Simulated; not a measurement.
## The (100) face of wurtzite AlN (20-atom slab): surface electronic structure

Wanted: the bands by layer, the work function or ionisation potential, and valence spectra of the (100) face of wurtzite AlN (20-atom slab).

Main program and level: unnamed code; DFT, PBEsol, plane-wave PAW, scalar-relativistic; PAW set soft_1.

### Step 1. The structure

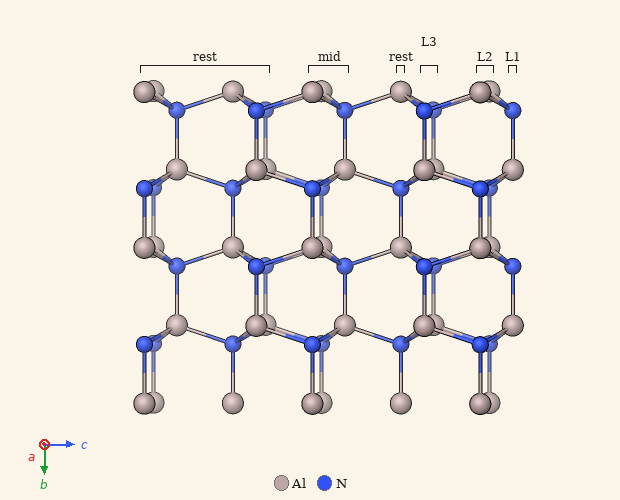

The cell as given, from the side, with the c axis across the page (aluminium light grey, nitrogen blue). 1×2×1 cells are drawn. Some periodic images of atoms are drawn too.

The cell holds 20 atoms: 10 Al and 10 N. Its edges and angles: a = 3.113 Å, b = 4.981 Å, c = 24.682 Å, α = 90.0°, β = 90.0°, γ = 90.0°. It derives from AlN. How the cell was made: stoichiometric; both faces alike; atoms in the cell: 20. Regions: L1, 2 atoms (1 Al and 1 N); L2, 2 atoms (1 Al and 1 N); L3, 2 atoms (1 N and 1 Al); mid, 4 atoms (2 Al and 2 N); rest, 10 atoms (5 Al and 5 N). Vacuum lies along c.

Coordinates:

```xyz
20
Lattice="3.1130 0.0000 0.0000 0.0000 4.9810 0.0000 0.0000 0.0000 24.6824" Properties=species:S:1:pos:R:3
Al    1.5565    2.4905   18.1824
N     1.5565    0.5977   18.1824
Al    3.1130    0.0000   17.2837
N     3.1130    3.0882   17.2837
Al    3.1130    2.4905   15.4865
N     3.1130    0.5977   15.4865
Al    1.5565    0.0000   14.5878
N     1.5565    3.0882   14.5878
Al    1.5565    2.4905   12.7905
N     1.5565    0.5977   12.7905
Al    3.1130    0.0000   11.8919
N     3.1130    3.0882   11.8919
Al    3.1130    2.4905   10.0946
N     3.1130    0.5977   10.0946
Al    1.5565    0.0000    9.1959
N     1.5565    3.0882    9.1959
Al    1.5565    2.4905    7.3986
N     1.5565    0.5977    7.3986
Al    3.1130    0.0000    6.5000
N     3.1130    3.0882    6.5000
```

### Step 2. Relaxing the atoms

Levels and vacuum steps follow bond lengths, so the atoms are relaxed first. 8 atoms are held to stand for the bulk.

input.yaml

```yaml
crystal:
  lattice:
    - [3.113, 0.0, 0.0]
    - [0.0, 4.981, 0.0]
    - [0.0, 0.0, 24.6823940219]
  atoms:
    - { symbol: Al, position: [0.5, 0.5, 0.736654394] }
    - { symbol: "N", position: [0.5, 0.12, 0.736654394] }
    - { symbol: Al, position: [1.0, 0.0, 0.700246026] }
    - { symbol: "N", position: [1.0, 0.62, 0.700246026] }
    - { symbol: Al, position: [1.0, 0.5, 0.627429289] }
    - { symbol: "N", position: [1.0, 0.12, 0.627429289] }
    - { symbol: Al, position: [0.5, 0.0, 0.591020921] }
    - { symbol: "N", position: [0.5, 0.62, 0.591020921] }
    - { symbol: Al, position: [0.5, 0.5, 0.518204184] }
    - { symbol: "N", position: [0.5, 0.12, 0.518204184] }
    - { symbol: Al, position: [1.0, 0.0, 0.481795816] }
    - { symbol: "N", position: [1.0, 0.62, 0.481795816] }
    - { symbol: Al, position: [1.0, 0.5, 0.408979079] }
    - { symbol: "N", position: [1.0, 0.12, 0.408979079] }
    - { symbol: Al, position: [0.5, 0.0, 0.372570711] }
    - { symbol: "N", position: [0.5, 0.62, 0.372570711] }
    - { symbol: Al, position: [0.5, 0.5, 0.299753974] }
    - { symbol: "N", position: [0.5, 0.12, 0.299753974] }
    - { symbol: Al, position: [1.0, 0.0, 0.263345606] }
    - { symbol: "N", position: [1.0, 0.62, 0.263345606] }
kpoints:
  mp_grid: { grid: [8, 4, 1] }
scf:
  occupations: { method: fermi_dirac, width: 0.02 }
  n_extra_bands: 16
hamiltonian:
  xc: pbesol
  pseudopotentials: { kind: paw, paw: { folder: soft_1 }, xc_functional: pbe }
output:
  forces: true
  write_potential: true
  volumetric_format: []
relax:
  f_tol: 0.03
  max_steps: 45
  constraints: [{ sites: [6, 7, 8, 9, 10, 11, 12, 13] }]
```

On the command line:

```
> dft run input.yaml --threads 4 --pin off --max-ram 11264MiB --backend cpu --events-out ev --progress --plain --runs-dir out
```

Numbers of over 12 decimals in the logs are rounded to 6 here.

The log of the run:

```text
scf.n_extra_bands = 16 over 40 filled bands (N_el = 80.0): the run solves 56 bands
Engine: dft, x86_64-unknown-linux-gnu
Pseudopotentials: kind: paw
Pseudopotential: Al, paw, valence charge 3, recommended cutoff 420 eV (normal), soft_1/Al.paw
Pseudopotential: N, paw, valence charge 5, recommended cutoff 420 eV (normal), soft_1/N.paw
Functional definition: PBEsol
  exchange = pbesol_x
  correlation = pbesol_c
Crystal: 20 atoms, lattice volume = 382.722 Å³
Basis set: ecut = 420 eV, 7513 PW (Γ), exchange–correlation on 48×72×360 points (8 copies of the dense FFT grid, shifted against one another)
Bands: 56, of which v1, the nominal top of the filled ones, is band 40 counted from 1 (39 counted from 0)
Symmetry: 4 space group operations
Space group: Pmn21 (ITA 31), of the structure as read, at distance tolerance 7.3e-5 Å
k-points: 15 of 32 (time reversal used)
Non-local potential: Al, projectors of the file, l = 0: 2, l = 1: 2, l = 2: 1
Non-local potential: N, projectors of the file, l = 0: 2, l = 1: 2, l = 2: 1
PAW form: soft (Blöchl's): semilocal exchange-correlation on the pseudo side does not see the compensation charge
PAW frozen core: Al, regenerated for the run's functional, and the local potential with it (the file was generated under x = pbe(κ = 0.804, μ = 0.219515), c = pbe(β = 0.066725))
PAW frozen core: N, regenerated for the run's functional, and the local potential with it (the file was generated under x = pbe(κ = 0.804, μ = 0.219515), c = pbe(β = 0.066725))
PAW one-centre angular grid: Al, 110 points (default); XC on 64 Gauss nodes
PAW one-centre angular grid: N, 110 points (default); XC on 64 Gauss nodes
Initial density: superposition of atomic densities (neutral atoms: chi_scale 0, normalization atom)
Initial wavefunctions: pseudopotential atomic-orbital guess
Functional: x = pbesol(κ = 0.804, μ = 0.123457), c = pbesol(β = 0.046)
SCF iter   1: F=—  HF=-9080.189278 eV  |F-HF|=—  |Δ(HF+E_count)|=         —  Δρ=1.28e-1  dr2=8.36e1  ethr=3.10e-3  ⟨swp⟩=9.5  Hψ=4600  notcnv=0  defer=12
preconditioner: auto → Resta (q_TF=auto, 2.102 Å⁻¹)  ε∞=2.6  [insulator: Δε(μ)=4.517 eV  Ē_g=13.593 eV  σ=0.020 eV  W_gap=1.00  n_scr=52 (ndim 8)  ℏωp=17.0 eV  f_vac=0.371  D(μ)=0.00/eV (n_scr^D=0)  ε∞_Penn≈2.6  vacuum switching on, ρ_ref=1.3e-2 e/Å³]
SCF iter   2: F=—  HF=-9055.511176 eV  |F-HF|=—  |Δ(HF+E_count)|=    2.47e1  Δρ=4.68e-2  dr2=4.20e0  ethr=3.10e-3  ⟨swp⟩=5.5  Hψ=2494  notcnv=0  defer=144
SCF iter   3: F=—  HF=-9054.478143 eV  |F-HF|=—  |Δ(HF+E_count)|=    1.03e0  Δρ=2.06e-2  dr2=1.22e0  ethr=3.10e-3  ⟨swp⟩=3.5  Hψ=1725  notcnv=0  defer=146
SCF iter   4: F=—  HF=-9054.416605 eV  |F-HF|=—  |Δ(HF+E_count)|=   6.15e-2  Δρ=1.68e-2  dr2=1.29e0  ethr=1.53e-3  ⟨swp⟩=3.6  Hψ=1327  notcnv=0  defer=146
SCF iter   5: F=—  HF=-9054.164043 eV  |F-HF|=—  |Δ(HF+E_count)|=   2.53e-1  Δρ=2.35e-3  dr2=2.44e-2  ethr=1.53e-3  ⟨swp⟩=3.6  Hψ=1318  notcnv=0  defer=146
SCF iter   6: F=—  HF=-9054.163663 eV  |F-HF|=—  |Δ(HF+E_count)|=   3.80e-4  Δρ=8.14e-4  dr2=3.06e-3  ethr=3.05e-5  ⟨swp⟩=5.1  Hψ=1755  notcnv=0  defer=147
SCF iter   7: F=—  HF=-9054.163187 eV  |F-HF|=—  |Δ(HF+E_count)|=   4.76e-4  Δρ=2.29e-4  dr2=2.08e-4  ethr=3.83e-6  ⟨swp⟩=2.9  Hψ=1364  notcnv=0  defer=145
SCF iter   8: F=—  HF=-9054.163344 eV  |F-HF|=—  |Δ(HF+E_count)|=   1.57e-4  Δρ=1.01e-4  dr2=8.66e-5  ethr=2.60e-7  ⟨swp⟩=2.8  Hψ=1420  notcnv=0  defer=143
SCF iter   9: F=-9054.163332 eV  HF=-9054.163333 eV  |F-HF|=5.71e-7  |Δ(HF+E_count)|=   1.11e-5  Δρ=2.26e-5  dr2=2.35e-6  ethr=2.81e-8  ⟨swp⟩=10.2  Hψ=7319  notcnv=0
SCF 1 converged in 9 iterations: F = -9054.163332 eV  dr2 = 2.35e-6
  greatest PAW one-centre occupation: 0.790 electrons in one spin orbital (limit 2), on the N atom at site 17 (counted from 0), in its partial waves of l = 0
relax step   1: F+E_penalty+E_count = -9054.16333240 eV  Δ(F+E_penalty+E_count) = +0.000e0 eV  max|allowed force component| = 1.923e0 eV/Å  Δτ_max = 0.0000 Å  (9 SCF iters, dr2 threshold 2.25e-5 eV, accepted)
Initial density: handed on by an earlier stage of this run
Initial wavefunctions: those handed on with the density
iter 1 solved again at ethr=2.29e-4 eV; its pass at ethr=3.10e-3 eV (dr2=1.83e-1 eV) is discarded
SCF iter   1: F=—  HF=-9054.871671 eV  |F-HF|=—  |Δ(HF+E_count)|=         —  Δρ=6.28e-3  dr2=1.83e-1  ethr=2.29e-4  ⟨swp⟩=2.3  Hψ=3806  notcnv=0  defer=152
preconditioner: auto → Resta (q_TF=auto, 2.102 Å⁻¹)  ε∞=3.1  [insulator: Δε(μ)=2.467 eV  Ē_g=11.638 eV  σ=0.020 eV  W_gap=1.00  n_scr=52 (ndim 8)  ℏωp=17.0 eV  f_vac=0.403  D(μ)=0.00/eV (n_scr^D=0)  ε∞_Penn≈3.1  vacuum switching on, ρ_ref=9.8e-3 e/Å³]
SCF iter   2: F=—  HF=-9054.842116 eV  |F-HF|=—  |Δ(HF+E_count)|=   2.96e-2  Δρ=2.97e-3  dr2=3.74e-2  ethr=2.29e-4  ⟨swp⟩=2.9  Hψ=1293  notcnv=0  defer=152
SCF iter   3: F=—  HF=-9054.840002 eV  |F-HF|=—  |Δ(HF+E_count)|=   2.11e-3  Δρ=1.44e-3  dr2=1.08e-2  ethr=4.68e-5  ⟨swp⟩=3.1  Hψ=1537  notcnv=0  defer=149
SCF iter   4: F=—  HF=-9054.841185 eV  |F-HF|=—  |Δ(HF+E_count)|=   1.18e-3  Δρ=6.47e-4  dr2=2.06e-3  ethr=1.35e-5  ⟨swp⟩=3.1  Hψ=1289  notcnv=0  defer=150
SCF iter   5: F=—  HF=-9054.841420 eV  |F-HF|=—  |Δ(HF+E_count)|=   2.34e-4  Δρ=1.77e-4  dr2=2.19e-4  ethr=2.58e-6  ⟨swp⟩=2.2  Hψ=1366  notcnv=0  defer=150
SCF iter   6: F=-9054.841533 eV  HF=-9054.841516 eV  |F-HF|=1.69e-5  |Δ(HF+E_count)|=   9.67e-5  Δρ=6.01e-5  dr2=2.18e-5  ethr=1.25e-7  ⟨swp⟩=10.9  Hψ=7776  notcnv=0
SCF 2 converged in 6 iterations: F = -9054.841533 eV  dr2 = 2.18e-5
  greatest PAW one-centre occupation: 0.791 electrons in one spin orbital (limit 2), on the N atom at site 17 (counted from 0), in its partial waves of l = 0
relax step   2: F+E_penalty+E_count = -9054.84153315 eV  Δ(F+E_penalty+E_count) = -6.782e-1 eV  max|allowed force component| = 1.072e0 eV/Å  Δτ_max = 0.1765 Å  (6 SCF iters, dr2 threshold 1.00e-4 eV, accepted)
SCF iter   1: F=—  HF=-9055.190524 eV  |F-HF|=—  |Δ(HF+E_count)|=         —  Δρ=8.39e-3  dr2=3.33e-1  ethr=1.14e-3  ⟨swp⟩=4.0  Hψ=2208  notcnv=0  defer=150
preconditioner: auto → Resta (q_TF=auto, 2.102 Å⁻¹)  ε∞=3.1  [insulator: Δε(μ)=2.975 eV  Ē_g=11.755 eV  σ=0.020 eV  W_gap=1.00  n_scr=52 (ndim 8)  ℏωp=17.0 eV  f_vac=0.408  D(μ)=0.00/eV (n_scr^D=0)  ε∞_Penn≈3.1  vacuum switching on, ρ_ref=1.0e-2 e/Å³]
SCF iter   2: F=—  HF=-9055.100946 eV  |F-HF|=—  |Δ(HF+E_count)|=   8.96e-2  Δρ=3.31e-3  dr2=5.26e-2  ethr=4.16e-4  ⟨swp⟩=2.3  Hψ=1552  notcnv=0  defer=150
SCF iter   3: F=—  HF=-9055.090414 eV  |F-HF|=—  |Δ(HF+E_count)|=   1.05e-2  Δρ=1.59e-3  dr2=1.06e-2  ethr=6.58e-5  ⟨swp⟩=2.8  Hψ=1292  notcnv=0  defer=150
SCF iter   4: F=—  HF=-9055.089064 eV  |F-HF|=—  |Δ(HF+E_count)|=   1.35e-3  Δρ=4.12e-4  dr2=6.77e-4  ethr=1.33e-5  ⟨swp⟩=2.1  Hψ=1325  notcnv=0  defer=150
SCF iter   5: F=—  HF=-9055.089264 eV  |F-HF|=—  |Δ(HF+E_count)|=   2.00e-4  Δρ=2.19e-4  dr2=2.09e-4  ethr=8.46e-7  ⟨swp⟩=2.3  Hψ=1462  notcnv=0  defer=150
SCF iter   6: F=-9055.089264 eV  HF=-9055.089266 eV  |F-HF|=1.94e-6  |Δ(HF+E_count)|=   1.76e-6  Δρ=5.89e-5  dr2=1.30e-5  ethr=8.98e-8  ⟨swp⟩=10.9  Hψ=7705  notcnv=0
SCF 3 converged in 6 iterations: F = -9055.089264 eV  dr2 = 1.30e-5
  greatest PAW one-centre occupation: 0.794 electrons in one spin orbital (limit 2), on the N atom at site 19 (counted from 0), in its partial waves of l = 0
relax step   3: F+E_penalty+E_count = -9055.08926388 eV  Δ(F+E_penalty+E_count) = -2.477e-1 eV  max|allowed force component| = 8.177e-1 eV/Å  Δτ_max = 0.1142 Å  (6 SCF iters, dr2 threshold 7.18e-5 eV, accepted)
SCF iter   1: F=—  HF=-9055.140078 eV  |F-HF|=—  |Δ(HF+E_count)|=         —  Δρ=2.61e-3  dr2=4.12e-2  ethr=4.69e-4  ⟨swp⟩=3.0  Hψ=1721  notcnv=0  defer=154
preconditioner: auto → Resta (q_TF=auto, 2.102 Å⁻¹)  ε∞=3.1  [insulator: Δε(μ)=2.771 eV  Ē_g=11.737 eV  σ=0.020 eV  W_gap=1.00  n_scr=52 (ndim 8)  ℏωp=17.0 eV  f_vac=0.408  D(μ)=0.00/eV (n_scr^D=0)  ε∞_Penn≈3.1  vacuum switching on, ρ_ref=1.0e-2 e/Å³]
SCF iter   2: F=—  HF=-9055.127361 eV  |F-HF|=—  |Δ(HF+E_count)|=   1.27e-2  Δρ=1.02e-3  dr2=5.64e-3  ethr=5.15e-5  ⟨swp⟩=2.6  Hψ=1451  notcnv=0  defer=154
SCF iter   3: F=—  HF=-9055.125819 eV  |F-HF|=—  |Δ(HF+E_count)|=   1.54e-3  Δρ=6.44e-4  dr2=1.59e-3  ethr=7.05e-6  ⟨swp⟩=2.0  Hψ=1283  notcnv=0  defer=154
SCF iter   4: F=—  HF=-9055.125505 eV  |F-HF|=—  |Δ(HF+E_count)|=   3.13e-4  Δρ=1.63e-4  dr2=1.31e-4  ethr=1.98e-6  ⟨swp⟩=2.0  Hψ=1254  notcnv=0  defer=154
SCF iter   5: F=-9055.125489 eV  HF=-9055.125500 eV  |F-HF|=1.17e-5  |Δ(HF+E_count)|=   4.97e-6  Δρ=7.04e-5  dr2=2.46e-5  ethr=1.25e-7  ⟨swp⟩=10.8  Hψ=7578  notcnv=0
SCF 4 converged in 5 iterations: F = -9055.125489 eV  dr2 = 2.46e-5
  greatest PAW one-centre occupation: 0.793 electrons in one spin orbital (limit 2), on the N atom at site 19 (counted from 0), in its partial waves of l = 0
relax step   4: F+E_penalty+E_count = -9055.12548855 eV  Δ(F+E_penalty+E_count) = -3.622e-2 eV  max|allowed force component| = 7.118e-2 eV/Å  Δτ_max = 0.0334 Å  (5 SCF iters, dr2 threshold 1.00e-4 eV, accepted)
SCF iter   1: F=—  HF=-9055.127738 eV  |F-HF|=—  |Δ(HF+E_count)|=         —  Δρ=6.58e-4  dr2=2.68e-3  ethr=5.07e-5  ⟨swp⟩=3.3  Hψ=1764  notcnv=0  defer=154
preconditioner: auto → Resta (q_TF=auto, 2.102 Å⁻¹)  ε∞=3.1  [insulator: Δε(μ)=2.741 eV  Ē_g=11.727 eV  σ=0.020 eV  W_gap=1.00  n_scr=52 (ndim 8)  ℏωp=17.0 eV  f_vac=0.407  D(μ)=0.00/eV (n_scr^D=0)  ε∞_Penn≈3.1  vacuum switching on, ρ_ref=1.0e-2 e/Å³]
SCF iter   2: F=—  HF=-9055.126917 eV  |F-HF|=—  |Δ(HF+E_count)|=   8.21e-4  Δρ=2.79e-4  dr2=3.90e-4  ethr=3.35e-6  ⟨swp⟩=2.3  Hψ=1352  notcnv=0  defer=154
SCF iter   3: F=—  HF=-9055.126780 eV  |F-HF|=—  |Δ(HF+E_count)|=   1.37e-4  Δρ=9.90e-5  dr2=3.80e-5  ethr=4.88e-7  ⟨swp⟩=2.0  Hψ=1197  notcnv=0  defer=154
SCF iter   4: F=—  HF=-9055.126505 eV  |F-HF|=—  |Δ(HF+E_count)|=   2.75e-4  Δρ=3.46e-5  dr2=4.63e-6  ethr=4.75e-8  ⟨swp⟩=2.0  Hψ=1283  notcnv=0  defer=154
SCF iter   5: F=—  HF=-9055.126505 eV  |F-HF|=—  |Δ(HF+E_count)|=   3.07e-7  Δρ=1.07e-5  dr2=5.22e-7  ethr=5.79e-9  ⟨swp⟩=2.5  Hψ=1445  notcnv=0  defer=154
SCF iter   6: F=—  HF=-9055.126505 eV  |F-HF|=—  |Δ(HF+E_count)|=   1.11e-7  Δρ=4.82e-6  dr2=1.03e-7  ethr=1.25e-10  ⟨swp⟩=10.2  Hψ=6044  notcnv=0
SCF iter   7: F=-9055.126505 eV  HF=-9055.126505 eV  |F-HF|=4.27e-9  |Δ(HF+E_count)|=   1.99e-8  Δρ=1.53e-6  dr2=1.24e-8  ethr=1.25e-10  ⟨swp⟩=9.3  Hψ=5402  notcnv=0
SCF 5 converged in 7 iterations: F = -9055.126505 eV  dr2 = 1.24e-8
relax step   5: F+E_penalty+E_count = -9055.12650491 eV  Δ(F+E_penalty+E_count) = -1.016e-3 eV  max|allowed force component| = 6.892e-2 eV/Å  Δτ_max = 0.0086 Å  (7 SCF iters, accepted)
SCF iter   1: F=—  HF=-9055.127483 eV  |F-HF|=—  |Δ(HF+E_count)|=         —  Δρ=2.79e-4  dr2=4.25e-4  ethr=6.15e-6  ⟨swp⟩=2.3  Hψ=1768  notcnv=0  defer=154
preconditioner: auto → Resta (q_TF=auto, 2.102 Å⁻¹)  ε∞=3.1  [insulator: Δε(μ)=2.745 eV  Ē_g=11.723 eV  σ=0.020 eV  W_gap=1.00  n_scr=52 (ndim 8)  ℏωp=17.0 eV  f_vac=0.407  D(μ)=0.00/eV (n_scr^D=0)  ε∞_Penn≈3.1  vacuum switching on, ρ_ref=1.0e-2 e/Å³]
SCF iter   2: F=—  HF=-9055.127359 eV  |F-HF|=—  |Δ(HF+E_count)|=   1.25e-4  Δρ=1.20e-4  dr2=6.55e-5  ethr=5.32e-7  ⟨swp⟩=2.5  Hψ=1436  notcnv=0  defer=154
SCF iter   3: F=—  HF=-9055.127070 eV  |F-HF|=—  |Δ(HF+E_count)|=   2.88e-4  Δρ=6.05e-5  dr2=1.36e-5  ethr=8.18e-8  ⟨swp⟩=2.0  Hψ=1200  notcnv=0  defer=154
SCF iter   4: F=—  HF=-9055.127068 eV  |F-HF|=—  |Δ(HF+E_count)|=   2.25e-6  Δρ=1.97e-5  dr2=1.96e-6  ethr=1.70e-8  ⟨swp⟩=2.0  Hψ=1275  notcnv=0  defer=154
SCF iter   5: F=—  HF=-9055.127068 eV  |F-HF|=—  |Δ(HF+E_count)|=   2.00e-8  Δρ=6.37e-6  dr2=2.26e-7  ethr=2.45e-9  ⟨swp⟩=2.3  Hψ=1273  notcnv=0  defer=154
SCF iter   6: F=-9055.127068 eV  HF=-9055.127068 eV  |F-HF|=1.11e-8  |Δ(HF+E_count)|=   2.76e-8  Δρ=2.22e-6  dr2=2.31e-8  ethr=1.25e-10  ⟨swp⟩=10.0  Hψ=5831  notcnv=0
SCF 6 converged in 6 iterations: F = -9055.127068 eV  dr2 = 2.31e-8
relax step   6: F+E_penalty+E_count = -9055.12706810 eV  Δ(F+E_penalty+E_count) = -5.632e-4 eV  max|allowed force component| = 2.130e-3 eV/Å  Δτ_max = 0.0047 Å  (6 SCF iters, accepted)
NSCF: frozen V_eff on 15 k-points
the search or the solves at the SCF's close may have found levels that the self-consistency loop had missed (the run counts none). By its estimate they hold under 1e-12 electrons; where the run keeps them, the occupations were computed again with them
the band table was solved once a step of the walk had ended and its energy, with any forces and stress, was formed, with the checks that follow a solve (6433 applications of the Hamiltonian). They found nothing against the state; the energy, forces and stress were not computed again (output.eigenvalues in the input reference)
WARN: The output density's exchange-correlation potential varies sharply where the density is thin. Do not read a vacuum level from v_tot or v_xc, or from such a field of the output density. On a cell that repeats whose density bears no net charge and no dipole along the vacuum's axis use v_es (v_loc + v_h of the components); under efield.dipole_correction with no amplitude use v_es + v_field, which holds any externa [...]
SCF converged after 6 iterations
Free energy (F): -9055.127068 eV
Harris-Foulkes:  -9055.127068 eV  (|F-HF|=1.11e-8)
Internal energy: -9055.127068 eV  (E = F + TS)
E sigma→0 (E₀):  -9055.127068 eV
Fermi energy:    2.816776 eV
--- Per-component energies (eV) ---
  E_band       = -320.154140
  E_kinetic    = 1555.829573
  E_local      = -35006.139421  (includes V_loc(G=0)·N_el)
  E_nonlocal   = 450.937354
  E_hartree    = 16991.000177
  E_xc         = -977.292628
  E_vxc        = -1061.289792  (∫ρ·V_xc dr)
  E_paw        = -5804.004324  (= ΣΔE_a)
  E_vpaw       = -241.516005  (= ΣTr[D̂ρ^β])
  E_aug_tail   = 0.008452  (compensation charges beyond the density's cutoff)
  E_ewald      = 13734.061371
  E_core_change = 0.472379  (= ΣΔE_core)
  E_smearing   = -0.000000  (= −TS)
  E_closure    = -0.000000  (closes the sum)
  Σ components = -9055.127068   (vs F -9055.127068, Δ=0.00e0)
--- Forces (eV/Å), atoms counted from 1 ---
  atom   1  Al    -0.00000000    -0.00137467    -0.00045326
  atom   2  N     -0.00000000     0.00212977    -0.00110871
  atom   3  Al    -0.00000000    -0.00162419    -0.00135390
  atom   4  N      0.00000000     0.00106953     0.00100754
  atom   5  Al     0.00000000     0.00072752     0.00068977
  atom   6  N     -0.00000000     0.00133132    -0.00009052
  atom   7  Al    -0.00000000     0.21181872     0.19303279
  atom   8  N      0.00000000    -0.17141553    -0.01072748
  atom   9  Al    -0.00000000     0.09181834    -0.16011777
  atom  10  N      0.00000000    -0.13444303    -0.17216296
  atom  11  Al    -0.00000000     0.09181834     0.16011777
  atom  12  N      0.00000000    -0.13444303     0.17216296
  atom  13  Al    -0.00000000     0.21181872    -0.19303279
  atom  14  N      0.00000000    -0.17141553     0.01072748
  atom  15  Al     0.00000000     0.00072752    -0.00068977
  atom  16  N     -0.00000000     0.00133132     0.00009052
  atom  17  Al    -0.00000000    -0.00162419     0.00135390
  atom  18  N      0.00000000     0.00106953    -0.00100754
  atom  19  Al    -0.00000000    -0.00137467     0.00045326
  atom  20  N     -0.00000000     0.00212977     0.00110871
  max |Σ_I F_I| component: 7.56e-5 eV/Å
--- Band table (eV; the first three rows and the last of 15) ---
  k-point 0: bands = [... 36 lower, 1.1106, 1.1332, 1.2710, 1.3188, 4.1624, 4.3407, 6.0252, 6.6876, ... 12 higher]
  k-point 1: bands = [... 36 lower, 1.0233, 1.0492, 1.1964, 1.2633, 4.6382, 4.6867, 6.0909, 6.4424, ... 12 higher]
  k-point 2: bands = [... 36 lower, 0.9417, 0.9417, 1.2443, 1.2443, 4.8362, 4.8362, 6.3707, 6.3707, ... 12 higher]
  k-point 14: bands = [... 36 lower, 0.2894, 0.2894, 1.4174, 1.4174, 5.3552, 5.3552, 6.4766, 6.4766, ... 12 higher]
--- Relaxed structure (6 steps of the walk, 6 accepted, 0 SCFs on fresh bases) ---
  F+E_penalty+E_count = -9055.12706810 eV   max|allowed force component| = 2.130e-3 eV/Å
  atoms:
    - { symbol: Al, position: [0.5, 0.473530, 0.726008] }
    - { symbol: N, position: [0.5, 0.121146, 0.734611] }
    - { symbol: Al, position: [1.0, 0.00572323, 0.703038] }
    - { symbol: N, position: [1.0, 0.623450, 0.700235] }
    - { symbol: Al, position: [1.0, 0.496527, 0.625754] }
    - { symbol: N, position: [1.0, 0.117081, 0.626876] }
    - { symbol: Al, position: [0.5, 0.0, 0.591020921] }
    - { symbol: N, position: [0.5, 0.62, 0.591020921] }
    - { symbol: Al, position: [0.5, 0.5, 0.518204184] }
    - { symbol: N, position: [0.5, 0.120000, 0.518204184] }
    - { symbol: Al, position: [1.0, 0.0, 0.481796] }
    - { symbol: N, position: [1.0, 0.62, 0.481796] }
    - { symbol: Al, position: [1.0, 0.5, 0.408979079] }
    - { symbol: N, position: [1.0, 0.120000, 0.408979079] }
    - { symbol: Al, position: [0.5, -0.00347288, 0.374246] }
    - { symbol: N, position: [0.5, 0.617081, 0.373124] }
    - { symbol: Al, position: [0.5, 0.505723, 0.296962] }
    - { symbol: N, position: [0.5, 0.123450, 0.299765] }
    - { symbol: Al, position: [1.0, -0.026470, 0.273992] }
    - { symbol: N, position: [1.0, 0.621146, 0.265389] }
```

It took 1.8 min on 4 threads of AMD EPYC 7571, shared host; peak memory 1.1 GiB.

(Continued in part 2 of 3.)

[Logs are printed without paths, hosts, clocks, repeated set-up lines and the standing remarks that a program may print on its own settings, such as how far it seeks lower states.]

[Hosts, paths, dates, database ids (printed as entryN), source tags and the programs' standing remarks are cut or masked in the printed files.]

[Maps of the electrostatic potential energy from the program leave out the sawtooth potential of an applied field or a dipole correction, so their vacuum need not be flat; work functions include it.]
